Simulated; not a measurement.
**Single-point calculation of YMg3**

- system: YMg3 (I4/mmm, 4 atoms in the cell)
- method: DFT PBE, scalar-relativistic, plane waves, PAW, no spin polarisation

The structure derives from a Materials Project entry. It belongs to a series of runs on one base structure; here: strain +0.1125 x Voigt [0, 0, 1, 0, 0, 0], atoms carried along. Figures and captions count atoms from 1; the log counts them from 0 in places.

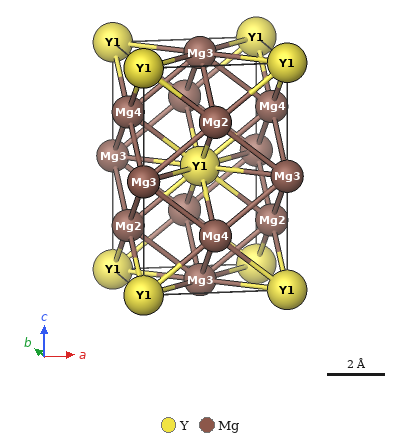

*The structure as given in the input (ball-and-stick view of the cell 2 times as large as that of the calculation, set on its symmetry axes, seen slightly off an axis; atoms are numbered from 1 in the order of the input). An atom can appear more than once, as a periodic image.*

Near neighbours in the periodic cell (some may lie outside the picture): Y has 12 Mg at 3.30 to 3.66 Å; Mg has 4 Mg at 3.30 Å and 4 Y at 3.30 Å; Mg has 8 Mg at 3.30 Å and 4 Y at 3.66 Å.

## Key numbers

```json
{"quantity": "outcome", "value": "converged"}
{"quantity": "space group (tolerance 0.01 Å)", "value": "I4/mmm (139)"}
{"quantity": "electrons treated", "value": "41"}
{"quantity": "free energy", "value": "−9620.2770 eV"}
{"quantity": "Fermi energy", "value": "6.150 eV"}
{"quantity": "gap on the k-point mesh", "value": "none (metallic)"}
{"quantity": "pressure", "value": "−3.35 GPa"}
{"quantity": "largest force (length of the vector)", "value": "under 0.001 eV/Å"}
{"quantity": "hardware", "value": "1 thread of Arm Neoverse N1, 16 GiB of memory available, shared host"}
{"quantity": "wall time", "value": "44 s"}
{"quantity": "peak memory", "value": "0.56 GiB"}
```

## Input
```yaml
crystal:
  lattice:
    - [0.0, 3.6628342871, 4.0749031444]
    - [3.6628342871, 0.0, 4.0749031444]
    - [3.6628342871, 3.6628342871, 0.0]
  atoms:
    - { symbol: "Y", position: [0.0, 0.0, 0.0] }
    - { symbol: Mg, position: [0.25, 0.25, 0.25] }
    - { symbol: Mg, position: [0.5, 0.5, 0.5] }
    - { symbol: Mg, position: [0.75, 0.75, 0.75] }
basis:
  ecutwfc: 420
kpoints:
  mp_grid: { grid: [12, 12, 12] }
hamiltonian:
  xc: pbe
scf:
  occupations: { method: gaussian, width: 0.15 }
output:
  forces: true
  stress: true
  eigenvalues: true
  write_density: true
  write_potential: true
  elf: true
  volumetric_format: npy
```

Command:
```bash
dft run input.yaml --threads 1 --pin off --max-ram 2560MiB --backend cpu --events-out ev --progress --plain --runs-dir out
```

## Output
```
Engine: dft, aarch64-unknown-linux-gnu
Pseudopotentials: kind: paw
Pseudopotential: Y, paw, valence charge 11, recommended cutoff 420 eV (normal), Y.paw
Pseudopotential: Mg, paw, valence charge 10, recommended cutoff 420 eV (normal), Mg.paw
Functional definition: PBE
  parameter kappa = 0.804
  parameter beta = 0.06672455060314922
  exchange = pbe_x(kappa = kappa, mu = beta*pi^2/3)
  correlation = pbe_c(beta = beta)
Crystal: 4 atoms, lattice volume = 109.341 Å³
Basis set: ecut = 420 eV, 2141 PW (Γ), exchange–correlation on 80×80×72 points (8 copies of the dense FFT grid, shifted against one another)
Bands: 25, of which v1, the nominal top of the filled ones, is band 21 counted from 1 (20 counted from 0)
Symmetry: 16 space group operations
Space group: I4/mmm (ITA 139), of the structure as read, at distance tolerance 4.8e-5 Å
k-points: 163 of 1728
Non-local potential: Y, projectors of the file, l = 0: 3, l = 1: 2, l = 2: 2, l = 3: 1
Non-local potential: Mg, projectors of the file, l = 0: 3, l = 1: 2, l = 2: 1
PAW form: soft (Blöchl's): semilocal exchange-correlation on the pseudo side does not see the compensation charge
PAW one-centre angular grid: Y, 590 points (default); XC on 64 Gauss nodes
PAW one-centre angular grid: Mg, 110 points (default); XC on 64 Gauss nodes
Initial density: superposition of atomic densities (neutral atoms: chi_scale 0, normalization atom), corrected by the library's trained network
Initial wavefunctions: pseudopotential atomic-orbital guess
Functional: x = pbe(κ = 0.804, μ = 0.2195149727645171), c = pbe(β = 0.06672455060314922)
SCF iter   1: F=—  HF=-9620.278450 eV  |F-HF|=—  |Δ(HF+E_count)|=         —  Δρ=1.45e-3  dr2=6.28e-3  ethr=1.77e-3  ⟨swp⟩=5.5  Hψ=16120  notcnv=0
preconditioner: auto → Kerker (q_TF=auto, 2.317 Å⁻¹)  [metal: Δε(μ)=0.012 eV  Ē_g=3.538 eV  σ=0.150 eV  W_gap=0.05  n_scr=22 (ndim 8)  ℏωp=10.7 eV  f_vac=0.000  D(μ)=2.11/eV (n_scr^D=14)]
SCF iter   2: F=—  HF=-9620.277530 eV  |F-HF|=—  |Δ(HF+E_count)|=   9.21e-4  Δρ=8.92e-4  dr2=2.33e-3  ethr=1.53e-5  ⟨swp⟩=1.6  Hψ=6218  notcnv=0
SCF iter   3: F=—  HF=-9620.277038 eV  |F-HF|=—  |Δ(HF+E_count)|=   4.91e-4  Δρ=1.73e-4  dr2=5.36e-5  ethr=5.69e-6  ⟨swp⟩=2.0  Hψ=4869  notcnv=0
SCF iter   4: F=—  HF=-9620.277022 eV  |F-HF|=—  |Δ(HF+E_count)|=   1.69e-5  Δρ=5.78e-5  dr2=4.09e-6  ethr=1.31e-7  ⟨swp⟩=3.0  Hψ=7283  notcnv=0
SCF iter   5: F=—  HF=-9620.277021 eV  |F-HF|=—  |Δ(HF+E_count)|=   1.05e-6  Δρ=1.59e-5  dr2=3.59e-7  ethr=9.99e-9  ⟨swp⟩=2.5  Hψ=7353  notcnv=0
SCF iter   6: F=-9620.277021 eV  HF=-9620.277021 eV  |F-HF|=3.01e-9  |Δ(HF+E_count)|=   4.32e-8  Δρ=3.33e-6  dr2=1.67e-8  ethr=2.44e-10  ⟨swp⟩=9.1  Hψ=25733  notcnv=0
SCF 1 converged in 6 iterations: F = -9620.277021 eV  dr2 = 1.67e-8
  greatest PAW one-centre occupation: 1.000 electrons in one spin orbital (limit 2), on the Mg atom at site 3 (counted from 0), in its partial waves of l = 0
```

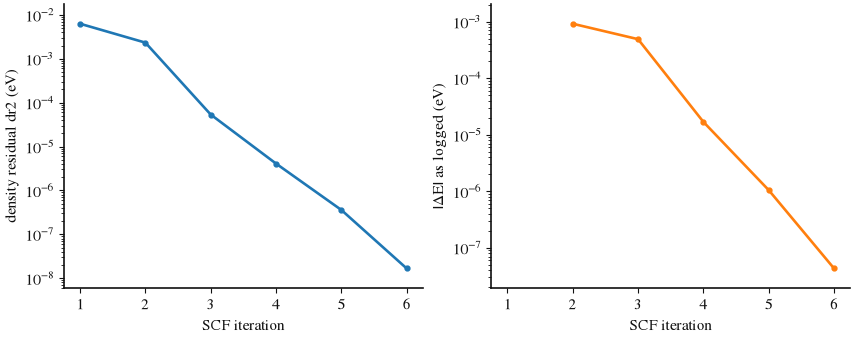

*Convergence of the self-consistent field: density residual dr2 and size of the energy change against the SCF iteration.*

The residual falls at every step.

```
SCF converged after 6 iterations
Free energy (F): -9620.277021 eV
Harris-Foulkes:  -9620.277021 eV  (|F-HF|=3.01e-9)
Internal energy: -9620.253055 eV  (E = F + TS)
E sigma→0 (E₀):  -9620.265038 eV
Entropy (-TS):   -0.023966 eV (-5.991 meV/atom)
Fermi energy:    6.150015 eV
--- Per-component energies (eV) ---
  E_band       = -1214.557404
  E_kinetic    = 525.907285
  E_local      = -5606.960654  (includes V_loc(G=0)·N_el)
  E_nonlocal   = 336.784104
  E_hartree    = 1987.306326
  E_xc         = -256.633939
  E_vxc        = -306.440453  (∫ρ·V_xc dr)
  E_paw        = -3703.067918  (= ΣΔE_a)
  E_vpaw       = -138.456914  (= ΣTr[D̂ρ^β])
  E_aug_tail   = -0.000004  (compensation charges beyond the density's cutoff)
  E_ewald      = -2903.588255
  E_smearing   = -0.023966  (= −TS)
  E_closure    = 0.000000  (closes the sum)
  Σ components = -9620.277021   (vs F -9620.277021, Δ=0.00e0)
--- Forces (eV/Å), atoms counted from 1 ---
  atom   1  Y     -0.00000000     0.00000000     0.00000000
  atom   2  Mg     0.00000000     0.00000000     0.00000000
  atom   3  Mg     0.00000000    -0.00000000    -0.00000000
  atom   4  Mg    -0.00000000     0.00000000     0.00000000
  max |Σ_I F_I| component: 4.73e-29 eV/Å
--- Stress (GPa, compression-positive) ---
       -2.867747       0.000000       0.000000
        0.000000      -2.867747       0.000000
        0.000000       0.000000      -4.307609
  P = ⅓ Tr σ = -3.3477 GPa (-33.477 kbar)
--- Band table (eV; the first three rows and the last of 163) ---
  k-point 0: bands = ["-69.7877", "-69.6088", "-69.6086", "-37.1269", "-36.5446", "-36.5377", "-36.5377", "-36.3639", "-36.3635", "-36.3635", "-36.3635", "-36.3606", "-36.3606", "-17.1370", "-17.0922", "-17.0922", "0.1846", "5.6410", "5.6501", "5.6501", "6.6918", "7.2332", "7.8150", "8.0547", "8.0547"]
  k-point 1: bands = ["-69.7877", "-69.6088", "-69.6086", "-37.1269", "-36.5446", "-36.5377", "-36.5377", "-36.3639", "-36.3635", "-36.3635", "-36.3634", "-36.3606", "-36.3606", "-17.1371", "-17.0927", "-17.0922", "0.2448", "5.4234", "5.6457", "5.6752", "6.5863", "7.0701", "7.8065", "8.0692", "8.2683"]
  k-point 2: bands = ["-69.7877", "-69.6088", "-69.6086", "-37.1269", "-36.5446", "-36.5377", "-36.5377", "-36.3639", "-36.3635", "-36.3633", "-36.3633", "-36.3608", "-36.3607", "-17.1376", "-17.0939", "-17.0923", "0.4238", "4.8927", "5.6217", "5.7325", "6.4593", "6.8348", "7.4397", "8.4776", "8.6235"]
  k-point 162: bands = ["-69.7877", "-69.6088", "-69.6086", "-37.1273", "-36.5445", "-36.5377", "-36.5377", "-36.3638", "-36.3634", "-36.3634", "-36.3631", "-36.3606", "-36.3606", "-17.1436", "-17.0940", "-17.0940", "2.4512", "2.5127", "4.4879", "5.7138", "5.7138", "6.2460", "7.5951", "7.5951", "7.7935"]
```

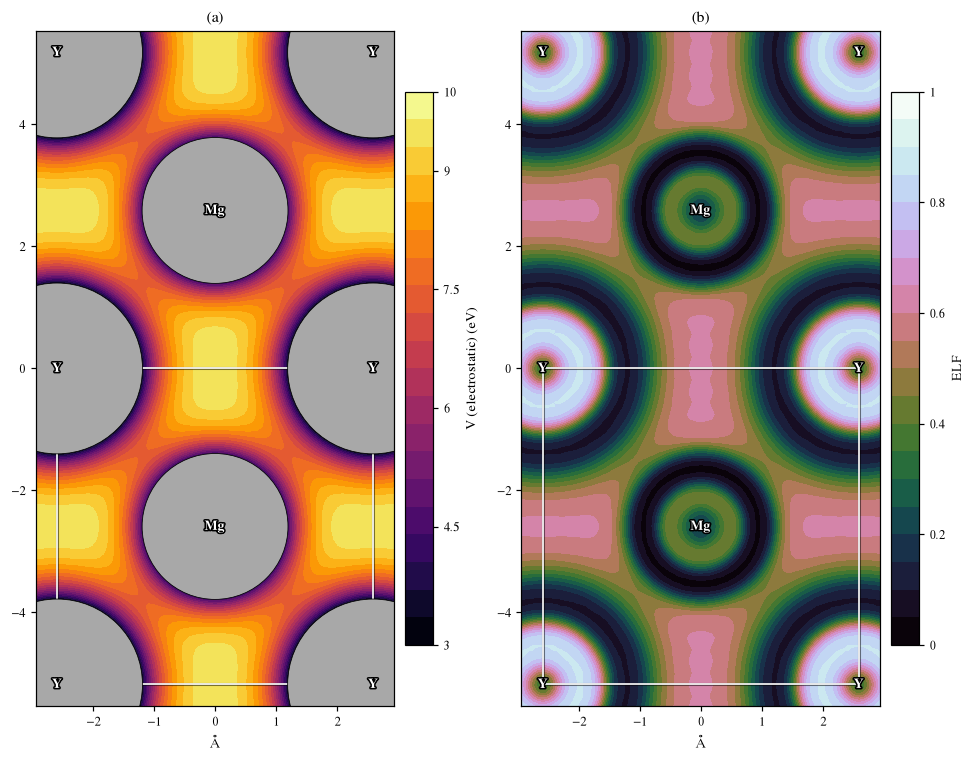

*(a) electrostatic potential energy of an electron; (b) ELF on the (001) plane of the conventional cell. Grey discs, where drawn, cover atomic cores.*

The section cuts through Y and Mg sites. Y–Mg (3.66 Å): the ELF is about 0.30 at the midpoint; no shared electron pair. The ELF has a maximum of about 0.60 in the space between the atoms. The strong features right at Y lie inside the PAW spheres (semicore, d or f shells) and say nothing about bonding. Outside the cores the potential energy rises away from the atoms and is highest about 2.0 Å from the nearest atoms; outside the discs it spans about 6 eV, and its zero is arbitrary. In a PAW calculation such maps are meaningful between the atoms, not at the nuclei.

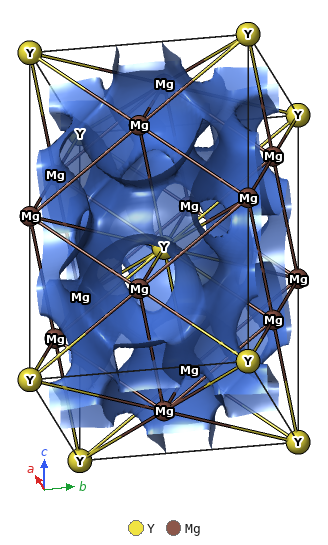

*Isosurface of the electron localisation function at 0.5 (blue), seen at an oblique angle. Only the valence region is drawn (cores and ρ < 0.01 e/Å³ removed). Sticks mark near contacts. The outline is the cell set on symmetry axes.*

Profiles from the grid: Y–Mg (3.30 Å): the ELF is about 0.25 at the midpoint; no shared electron pair. Mg–Mg (3.30 Å): the ELF peaks at about 0.60 between the atoms.
